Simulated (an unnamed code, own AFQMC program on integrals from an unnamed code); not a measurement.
# ZrO (singlet): quantum Monte Carlo beside coupled cluster at distance Zr1–O2 = 2.369 Å, def2-SVP

How near does AFQMC come to the top of the ladder for ZrO (singlet)?

The runs use the unnamed code, Gaussian basis, and an in-house AFQMC program on its integrals; all values are calculated; def2-SVP, frozen cores.

Plan: PBE (unrestricted); r2SCAN (unrestricted); PBE0 (unrestricted); B3LYP (unrestricted); wB97M-V (unrestricted); B2PLYP (unrestricted); CCSD(T) on RHF; CCSDT(Q) on RHF; Phaseless AFQMC, CISD trial on RHF; Phaseless AFQMC, single-determinant trial on RHF; UHF; CCSD(T) on UHF; CCSDT(Q) on UHF; Phaseless AFQMC, CISD trial on UHF; Phaseless AFQMC, single-determinant trial on UHF.

16 further runs of the same task are left out: 1 for a known fault of the program, 15 that didn't finish.

### Step 1. The system

The geometry derives from a PBE0/def2-TZVP stationary point (not a proven minimum). One bond is set to the value named and the two fragments are kept rigid. No spin-orbit coupling is included. Elements past krypton take def2 core potentials.

2 atoms, charge 0, spin multiplicity 1.

Atoms are counted from 1 here; the program's logs count them from 0.

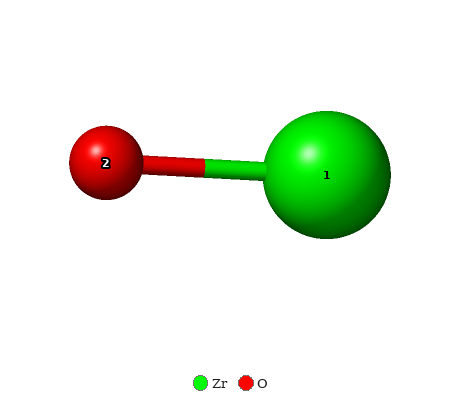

The structure; zirconium green, oxygen red; atoms are numbered from 1 in the order of the file.

### Step 2. PBE (unrestricted)

in.yaml reads:

```yaml
crystal:
  periodic: [false, false, false]
  atoms:
    - {symbol: Zr, position_ang: [0.000000, 0.000000, 0.000000]}
    - {symbol: O, position_ang: [0.000000, 0.000000, 2.369000]}
basis:
  gaussian: {orbitals: def2-SVP}
magnetization: {spin_polarized: true, initial_magnetization: 0}
hamiltonian: {xc: {name: PBE}}
output: {orbitals: {seedname: orbitals}}
```

Command:

```sh
$ dft run in.yaml --threads 1 --pin off --events-out ev --progress --plain --max-ram 1382MiB
```

The log of the run:

```text
Functional definition: PBE
  name "PBE"
  cite "Perdew, Burke & Ernzerhof, Phys. Rev. Lett. 77, 3865 (1996) doi:10.1103/PhysRevLett.77.3865"
  parent pbe
  parameter kappa = 0.804
  parameter beta = 0.06672455060314922
  exchange = pbe_x(kappa = kappa, mu = beta*pi^2/3)
  correlation = pbe_c(beta = beta)
421 factors; their error is unknown
mean field evaluation 1: about -3299.7691 eV, gradient 5.8e1 eV
mean field evaluation 2: about -2809.2590 eV, gradient 1.4e2 eV
mean field evaluation 4: about -3298.6558 eV, gradient 6.4e1 eV
mean field evaluation 8: about -3318.5657 eV, gradient 7.2e0 eV
mean field evaluation 16: about -3318.9411 eV, gradient 1.8e-2 eV
mean field evaluation 32: about -3318.9344 eV, gradient 4.7e-1 eV
mean field evaluation 64: about -3317.0357 eV, gradient 1.3e1 eV
mean field evaluation 96: about -3319.4097 eV, gradient 9.2e-2 eV
mean field evaluation 128: about -3318.6187 eV, gradient 4.9e0 eV
mean field evaluation 160: about -3317.8627 eV, gradient 5.0e-1 eV
mean field evaluation 192: about -3317.4382 eV, gradient 7.8e0 eV
mean field evaluation 224: about -3318.3050 eV, gradient 1.3e0 eV
mean field evaluation 256: about -3319.3224 eV, gradient 3.4e0 eV
mean field -3319.40911146 eV, -121.9860348698 hartree, gradient 3.9e-6 eV, S^2 0.917931; 18 other end points of the search recorded, 0 dependent functions left out
reference -3319.40915421 eV, -121.9860364410 hartree; 10, 10 occupied and 35, 35 virtual orbitals, 421 factors
Total energy: -3319.40915421 eV, -121.9860364410 hartree
```

Wall time 18 s (1 thread of Arm Neoverse V2, shared host).

From the report: ⟨S²⟩ of the determinant 0.918 (pure singlet: 0.00). The determinant is far from a pure spin state, so its energy mixes those of several spin states (harmless only where they are near-degenerate, as at dissociation).

### Step 3. r2SCAN (unrestricted)

Edit in.yaml of step 2 so:

```diff
@@ -8,3 +8,2 @@
 magnetization: {spin_polarized: true, initial_magnetization: 0}
-hamiltonian: {xc: {name: PBE}}
-output: {orbitals: {seedname: orbitals}}
+hamiltonian: {xc: {name: r2SCAN}}
```

The command is unchanged.

The log of the run, cut to the lines that bear on the results:

```text
Functional definition: r2SCAN
  name "r2SCAN"
  cite "Furness, Kaplan, Ning, Perdew & Sun, J. Phys. Chem. Lett. 11, 8208 (2020) doi:10.1021/acs.jpclett.0c02405"
  cite "Furness, Kaplan, Ning, Perdew & Sun, J. Phys. Chem. Lett. 11, 9248 (2020) doi:10.1021/acs.jpclett.0c03077"
  parent r2scan
[...]
421 factors; their error is unknown
[...]
mean field -3320.33849821 eV, -122.0201892029 hartree, gradient 5.6e-6 eV, S^2 1.330406; 21 other end points of the search recorded, 0 dependent functions left out
reference -3320.33853386 eV, -122.0201905132 hartree; 10, 10 occupied and 35, 35 virtual orbitals, 421 factors
Total energy: -3320.33853386 eV, -122.0201905132 hartree
```

Wall time 52 s (1 thread of Arm Neoverse V2, shared host).

From the report: ⟨S²⟩ of the determinant 1.330 (pure singlet: 0.00). The determinant is far from a pure spin state, so its energy mixes those of several spin states (harmless only where they are near-degenerate, as at dissociation).

### Step 4. PBE0 (unrestricted)

Edit in.yaml of step 3 so:

```diff
@@ -8,2 +8,3 @@
 magnetization: {spin_polarized: true, initial_magnetization: 0}
-hamiltonian: {xc: {name: r2SCAN}}
+hamiltonian: {xc: {name: PBE0}}
+output: {orbitals: {seedname: orbitals}}
```

Same command.

The log of the run, cut to the lines that bear on the results:

```text
Functional definition: PBE0
  name "PBE0"
  cite "Adamo & Barone, J. Chem. Phys. 110, 6158 (1999) doi:10.1063/1.478522"
  cite "Perdew, Burke & Ernzerhof, Phys. Rev. Lett. 77, 3865 (1996) doi:10.1103/PhysRevLett.77.3865"
  parent pbe
[...]
456 factors; integrals over basis functions are off by at most 4.8e-4 eV
[...]
mean field -3317.88505493 eV, -121.9300268253 hartree, gradient 3.1e-6 eV, S^2 1.561701; 16 other end points of the search recorded, 0 dependent functions left out
reference -3317.88508817 eV, -121.9300280471 hartree; 10, 10 occupied and 35, 35 virtual orbitals, 456 factors
Total energy: -3317.88508817 eV, -121.9300280471 hartree
```

It took 14 s on 1 thread of Arm Neoverse V2, shared host.

From the report: ⟨S²⟩ of the determinant 1.562 (pure singlet: 0.00). The determinant is far from a pure spin state, so its energy mixes those of several spin states (harmless only where they are near-degenerate, as at dissociation).

### Step 5. B3LYP (unrestricted)

Edit in.yaml of step 4 so:

```diff
@@ -8,3 +8,2 @@
 magnetization: {spin_polarized: true, initial_magnetization: 0}
-hamiltonian: {xc: {name: PBE0}}
-output: {orbitals: {seedname: orbitals}}
+hamiltonian: {xc: {name: B3LYP}}
```

The command is unchanged.

The log of the run, cut to the lines that bear on the results:

```text
Functional definition: B3LYP
  name "B3LYP"
  cite "Stephens, Devlin, Chabalowski & Frisch, J. Phys. Chem. 98, 11623 (1994) doi:10.1021/j100096a001"
  cite "Becke, Phys. Rev. A 38, 3098 (1988) doi:10.1103/PhysRevA.38.3098"
  cite "Lee, Yang & Parr, Phys. Rev. B 37, 785 (1988) doi:10.1103/PhysRevB.37.785"
  cite "Vosko, Wilk & Nusair, Can. J. Phys. 58, 1200 (1980) doi:10.1139/p80-159"
[...]
456 factors; integrals over basis functions are off by at most 4.8e-4 eV
[...]
mean field -3321.07685944 eV, -122.0473234778 hartree, gradient 3.7e-6 eV, S^2 1.341064; 19 other end points of the search recorded, 0 dependent functions left out
reference -3321.07705533 eV, -122.0473306764 hartree; 10, 10 occupied and 35, 35 virtual orbitals, 456 factors
Total energy: -3321.07705533 eV, -122.0473306764 hartree
```

Run time: 19 s. Hardware: 1 thread of Arm Neoverse V2, shared host.

From the report: ⟨S²⟩ of the determinant 1.341 (pure singlet: 0.00). The determinant is far from a pure spin state, so its energy mixes those of several spin states (harmless only where they are near-degenerate, as at dissociation).

### Step 6. wB97M-V (unrestricted)

Edit in.yaml of step 5 so:

```diff
@@ -8,2 +8,3 @@
 magnetization: {spin_polarized: true, initial_magnetization: 0}
-hamiltonian: {xc: {name: B3LYP}}
+hamiltonian: {xc: {name: wB97M-V}}
+output: {orbitals: {seedname: orbitals}}
```

Launched as before.

The log of the run, cut to the lines that bear on the results:

```text
Functional definition: wB97M-V
  name "wB97M-V"
  cite "Mardirossian & Head-Gordon, J. Chem. Phys. 144, 214110 (2016) doi:10.1063/1.4952647"
  cite "Becke, J. Chem. Phys. 107, 8554 (1997) doi:10.1063/1.475007"
  cite "Vydrov & Van Voorhis, J. Chem. Phys. 133, 244103 (2010) doi:10.1063/1.3521275"
  # Of w^i u^j: cxij and so on, Table III.
[...]
  gx(w, u) = 1 - cx + cx01*u + cx10*w
  gss(w, u) = css00 + css04*u^4 + css10*w + css20*w^2 + css43*w^4*u^3
  gos(w, u) = cos00 + cos10*w + (cos20 + cos21*u)*w^2 + (cos60 + cos61*u)*w^6
[...]
      + integral(e_c_pw_mod_opposite_spin*gos(b97_w_opposite, b97_u_opposite)) + vv10(b, c)
456 factors; integrals over basis functions are off by at most 4.8e-4 eV
110 factors; integrals over basis functions are off by at most 7.4e-5 eV
[...]
mean field -3317.34475528 eV, -121.9101711794 hartree, gradient 6.6e-6 eV, S^2 1.454372; 15 other end points of the search recorded, 0 dependent functions left out
reference -3317.34480443 eV, -121.9101729859 hartree; 10, 10 occupied and 35, 35 virtual orbitals, 456 factors
Total energy: -3317.34480443 eV, -121.9101729859 hartree
```

Run time: 84 s. Hardware: 1 thread of Arm Neoverse V2, shared host; peak memory 0.25 GiB.

From the report: ⟨S²⟩ of the determinant 1.454 (pure singlet: 0.00). The determinant is far from a pure spin state, so its energy mixes those of several spin states (harmless only where they are near-degenerate, as at dissociation).

### Step 7. B2PLYP (unrestricted)

Edit in.yaml of step 6 so:

```diff
@@ -8,3 +8,3 @@
 magnetization: {spin_polarized: true, initial_magnetization: 0}
-hamiltonian: {xc: {name: wB97M-V}}
-output: {orbitals: {seedname: orbitals}}
+hamiltonian: {xc: {name: B2PLYP}}
+correlation: {electrons: outside_noble_gas}
```

Launched as before.

The log of the run, cut to the lines that bear on the results:

```text
Functional definition: B2PLYP
  name "B2PLYP"
  cite "Grimme, J. Chem. Phys. 124, 034108 (2006) doi:10.1063/1.2148954"
  cite "Becke, Phys. Rev. A 38, 3098 (1988) doi:10.1103/PhysRevA.38.3098"
  cite "Lee, Yang & Parr, Phys. Rev. B 37, 785 (1988) doi:10.1103/PhysRevB.37.785"
[...]
456 factors; integrals over basis functions are off by at most 4.8e-4 eV
[...]
mean field -3312.32375184 eV, -121.7256527063 hartree, gradient 5.4e-7 eV, S^2 1.759890; 21 other end points of the search recorded, 0 dependent functions left out
5 core orbitals not correlated: weight in the atoms' cores, before any rotation towards them, 0.997 or more for the frozen orbitals, at most 0.002 for the correlated occupied ones
reference -3312.32387523 eV, -121.7256572409 hartree; 5, 5 occupied and 35, 35 virtual orbitals, 456 factors
second order -7.02123139 eV of doubles, -0.00000000 eV of singles
Total energy: -3314.21960770 eV, -121.7953241243 hartree
```

It took 55 s on 1 thread of Arm Neoverse V2, shared host.

From the report: ⟨S²⟩ of the determinant 1.760 (pure singlet: 0.00). The determinant is far from a pure spin state, so its energy mixes those of several spin states (harmless only where they are near-degenerate, as at dissociation).

### Step 8. CCSD(T) on RHF

in.yaml reads:

```yaml
crystal:
  periodic: [false, false, false]
  atoms:
    - {symbol: Zr, position_ang: [0.000000, 0.000000, 0.000000]}
    - {symbol: O, position_ang: [0.000000, 0.000000, 2.369000]}
basis:
  gaussian: {orbitals: def2-SVP}
magnetization: {spin_polarized: false}
correlation: {method: ccsd_t, electrons: outside_noble_gas, hamiltonian_folder: ham}
```

The command is unchanged.

The log of the run, cut to the lines that bear on the results:

```text
Functional definition: HF
  name "HF"
  cite "Fock, Z. Phys. 61, 126 (1930) doi:10.1007/BF01340294"
  parent pbe
[...]
456 factors; integrals over basis functions are off by at most 4.8e-4 eV
[...]
mean field -3294.78130263 eV, -121.0809795888 hartree, gradient 1.3e-6 eV, S^2 0.000000; 12 other end points of the search recorded, 0 dependent functions left out; unrestricted orbitals would lower it
[...]
determinant -3294.78130263 eV, -121.0809795888 hartree, with singles and doubles -3303.56004601 eV, -121.4035924573 hartree
determinant -3294.27899901 eV, -121.0625202710 hartree, with singles and doubles -3302.32516989 eV, -121.3582115969 hartree
determinant -3292.85284689 eV, -121.0101101474 hartree, with singles and doubles -3300.99275352 eV, -121.3092461987 hartree
determinant -3290.97611044 eV, -120.9411413550 hartree, with singles and doubles -3296.85079822 eV, -121.1570321487 hartree
unrestricted determinant -3298.18540026 eV, -121.2060778691 hartree, S^2 1.8114
5 core orbitals not correlated: weight in the atoms' cores, before any rotation towards them, 0.997 or more for the frozen orbitals, at most 0.002 for the correlated occupied ones
reference -3294.78130263 eV, -121.0809795888 hartree; 5, 5 occupied and 35, 35 virtual orbitals, 456 factors
second order -8.66719043 eV of doubles, -0.00000000 eV of singles
cycle   1  -8.78326547 eV  change   -4.5e-3 eV  update   3.0e-2
[...]
cycle  17  -8.91008582 eV  change   -1.0e-5 eV  update   6.1e-6
perturbative correction -1.11927030 eV, -0.0411324249 hartree
Total energy: -3304.81065876 eV, -121.4495516281 hartree
```

Run time: 9.5 s. Hardware: 1 thread of Arm Neoverse V2, shared host.

From the report: correlation -10.0294 eV; T1 0.141; largest double amplitude 0.16.

This run also writes the integrals to the folder ham.

### Step 9. CCSDT(Q) on RHF

Edit in.yaml of step 8 so:

```diff
@@ -8,2 +8,2 @@
 magnetization: {spin_polarized: false}
-correlation: {method: ccsd_t, electrons: outside_noble_gas, hamiltonian_folder: ham}
+correlation: {method: ccsdt_q, electrons: outside_noble_gas}
```

Launched as before.

The log of the run, cut to the lines that bear on the results:

```text
Functional definition: HF
  name "HF"
  cite "Fock, Z. Phys. 61, 126 (1930) doi:10.1007/BF01340294"
  parent pbe
[...]
770 factors; integrals over basis functions are off by at most 1.5e-7 eV
[...]
mean field -3294.78138716 eV, -121.0809826950 hartree, gradient 2.3e-6 eV, S^2 0.000000; 12 other end points of the search recorded, 0 dependent functions left out; unrestricted orbitals would lower it
[...]
determinant -3294.78138716 eV, -121.0809826950 hartree, with singles and doubles -3303.56014456 eV, -121.4035960790 hartree
determinant -3294.27914889 eV, -121.0625257792 hartree, with singles and doubles -3302.32532823 eV, -121.3582174158 hartree
determinant -3292.85295399 eV, -121.0101140834 hartree, with singles and doubles -3300.99288288 eV, -121.3092509525 hartree
determinant -3290.97616297 eV, -120.9411432854 hartree, with singles and doubles -3296.85088824 eV, -121.1570354571 hartree
unrestricted determinant -3298.18545990 eV, -121.2060800609 hartree, S^2 1.8114
5 core orbitals not correlated: weight in the atoms' cores, before any rotation towards them, 0.997 or more for the frozen orbitals, at most 0.002 for the correlated occupied ones
reference -3294.78138716 eV, -121.0809826950 hartree; 5, 5 occupied and 35, 35 virtual orbitals, 770 factors
second order -8.66730091 eV of doubles, -0.00000000 eV of singles
cycle   1  -7.04594373 eV  change     1.6e0 eV  update   3.9e-1
[...]
cycle  39  -10.16381754 eV  change    1.1e-7 eV  update   1.0e-6
perturbative correction -1.45237618 eV, -0.0533738400 hartree
WARN: the results are in doubt because among natural orbitals full CI differs from the method by +1.123 eV
Total energy: -3306.39758087 eV, -121.5078699404 hartree
In doubt: among natural orbitals full CI differs from the method by +1.123 eV
```

Wall time 20 s (1 thread of Arm Neoverse V2, shared host).

From the report: correlation -11.6162 eV; T1 0.185; largest double amplitude 0.19. Mind the lines of doubt at the end of the log.

### Step 10. Phaseless AFQMC, CISD trial on RHF

It reads the integrals that the CCSD(T) run on this determinant wrote.

Command:

```sh
$ afqmc ham --method phaseless --trial cisd --walkers 60 --populations 1 --least-time 40 --time-step 0.005 --steps-per-block 50 --equilibration-blocks 40 --max-blocks 300 --target-error 0.00076 --factor-cut 1e-05 --seed 6841 --release-times 0.24,0.6,1.2,2,3,4.2 --release-step 0.04 --release-every 4 --taylor-order 6
```

The log of the run:

```text
orbitals 40  electrons 5 5  factors 309 of 456
reference energy -121.08097959 Eh
CCSD correlation -0.32743960 Eh in 22 cycles, weight of the determinant in the CISD state 0.5621
energy of the start -121.408419 Eh
 block  time / (1/Eh)  mean weight  energy / Eh
     1     0.250  0.9992  -121.406757
     2     0.500  1.0011  -121.412179
     3     0.750  0.9996  -121.415894
     4     1.000  1.0012  -121.435381
     5     1.250  0.9990  -121.433517
     6     1.500  1.0015  -121.429168
     7     1.750  1.0011  -121.437475
     8     2.000  1.0013  -121.432919
     9     2.250  1.0006  -121.436443
    10     2.500  0.9994  -121.432465
    17     4.250  1.0010  -121.429241
    25     6.250  0.9993  -121.460021
    33     8.250  0.9992  -121.456283
    41    10.250  0.9998  -121.426918
    49    12.250  0.9958  -121.499314
    57    14.250  1.0001  -121.410302
    65    16.250  1.0008  -121.439147
    73    18.250  1.0022  -121.459413
    81    20.250  1.0012  -121.435873
    89    22.250  1.0037  -121.428044
    97    24.250  0.9995  -121.502314
   105    26.250  1.0008  -121.380961
   113    28.250  1.0006  -121.437704
   121    30.250  0.9997  -121.459211
   129    32.250  0.9958  -121.457411
   137    34.250  1.0033  -121.420237
   145    36.250  0.9977  -121.403281
   153    38.250  1.0001  -121.551718
   161    40.250  0.9984  -121.422496
   169    42.250  1.0011  -121.430838
   177    44.250  1.0007  -121.512368
   185    46.250  1.0005  -121.411384
   193    48.250  0.9973  -121.399730
   201    50.250  0.9981  -121.409287
   209    52.250  0.9999  -121.471824
   217    54.250  0.9996  -121.543868
   225    56.250  0.9960  -121.491049
   233    58.250  0.9999  -121.486409
   241    60.250  0.9962  -121.392965
   249    62.250  0.9992  -121.437692
   257    64.250  0.9985  -121.418593
   265    66.250  0.9973  -121.439488
   273    68.250  1.0023  -121.469191
   281    70.250  0.9979  -121.394902
   289    72.250  0.9946  -121.452248
   297    74.250  1.0017  -121.480548
   305    76.250  0.9980  -121.417464
   313    78.250  1.0017  -121.448432
   321    80.250  0.9996  -121.396401
   329    82.250  1.0004  -121.428470
   337    84.250  1.0001  -121.449272
blocks merged  error / Eh  count
     1  0.002247  300
     2  0.002914  150
     4  0.003494  75
     8  0.004103  37
    16  0.004965  18
    32  0.005790  9
released: time / (1/Eh)  energy / Eh  error  mean overlap
  0.24  -121.448496  0.004687  0.9970
  0.60  -121.442929  0.007062  0.9912
  1.20  -121.445045  0.015216  0.9883
  2.00  -121.477661  0.020557  0.9474
  3.00  -121.557663  0.070621  0.8803
  4.20  -121.935450  0.574578  0.8705
energy -121.445460 +/- 0.004965 Eh
```

Energy -3304.6993 ± 0.1351 eV. The run doesn't count as converged. Caveats: constraint bias not in the error; error above the target.

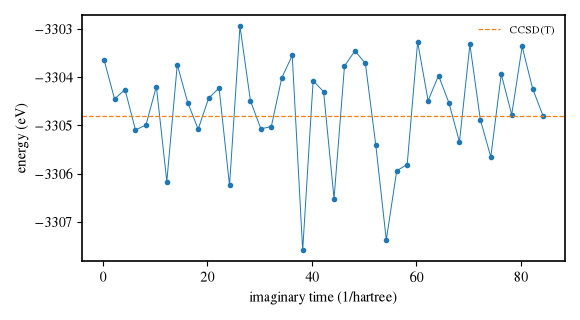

Block energies along the walk.

### Step 11. Phaseless AFQMC, single-determinant trial on RHF

It reads the integrals that the CCSD(T) run on this determinant wrote.

Command:

```sh
$ afqmc ham --method phaseless --trial hf --walkers 120 --populations 1 --least-time 40 --time-step 0.005 --steps-per-block 20 --equilibration-blocks 160 --max-blocks 600 --target-error 0.00228 --factor-cut 1e-05 --seed 5752 --taylor-order 6
```

The log of the run:

```text
orbitals 40  electrons 5 5  factors 309 of 456
reference energy -121.08097959 Eh
CCSD correlation -0.32743960 Eh in 22 cycles, weight of the determinant in the CISD state 0.5621
energy of the start -121.080980 Eh
 block  time / (1/Eh)  mean weight  energy / Eh
     1     0.100  1.0005  -121.152389
     2     0.200  1.0028  -121.199240
     3     0.300  1.0043  -121.233270
     4     0.400  1.0029  -121.270917
     5     0.500  1.0029  -121.272616
     6     0.600  1.0013  -121.280107
     7     0.700  1.0005  -121.308632
     8     0.800  1.0000  -121.315123
     9     0.900  1.0004  -121.302157
    10     1.000  1.0016  -121.315473
    20     2.000  0.9996  -121.419975
    39     3.900  0.9984  -121.453534
    58     5.800  1.0007  -121.405444
    77     7.700  1.0001  -121.420319
    96     9.600  1.0003  -121.409186
   115    11.500  0.9998  -121.339548
   134    13.400  1.0022  -121.646187
   153    15.300  0.9997  -121.408328
   172    17.200  0.9979  -121.510965
   191    19.100  0.9986  -121.472262
   210    21.000  0.9996  -121.351236
   229    22.900  0.9980  -121.436933
   248    24.800  0.9979  -121.361495
   267    26.700  0.9996  -121.489064
   286    28.600  1.0006  -121.476351
   305    30.500  0.9986  -121.401451
   324    32.400  0.9982  -121.449809
   343    34.300  1.0010  -121.366585
   362    36.200  1.0024  -121.534262
   381    38.100  0.9997  -121.407724
   400    40.000  1.0023  -121.408809
   419    41.900  0.9974  -121.436511
   438    43.800  0.9986  -121.443655
   457    45.700  1.0023  -121.451155
   476    47.600  0.9999  -121.442241
   495    49.500  1.0010  -121.400352
   514    51.400  0.9991  -121.502870
   533    53.300  1.0019  -121.591558
   552    55.200  0.9980  -121.424857
   571    57.100  1.0029  -121.496766
   590    59.000  1.0008  -121.525035
   609    60.900  1.0044  -121.541349
   628    62.800  1.0003  -121.460711
   647    64.700  0.9963  -121.457498
   666    66.600  0.9983  -121.481245
   685    68.500  0.9999  -121.364916
   704    70.400  1.0003  -121.432437
   723    72.300  1.0014  -121.424212
   742    74.200  0.9978  -121.355026
blocks merged  error / Eh  count
     1  0.002434  600
     2  0.003144  300
     4  0.003960  150
     8  0.004815  75
    16  0.005754  37
    32  0.006220  18
    64  0.005618  9
energy -121.435702 +/- 0.006220 Eh
```

Energy -3304.4338 ± 0.1693 eV. Caveats: constraint bias not in the error; error above the target.

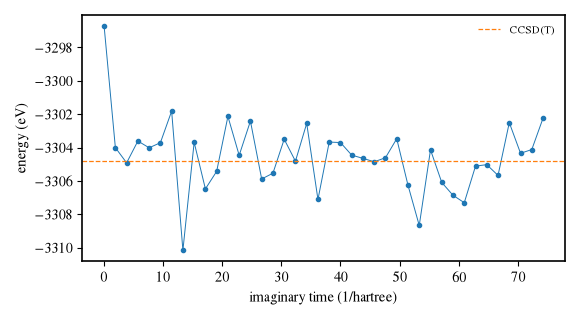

Block energies along the walk.

(Part 1 of 2 ends here.)
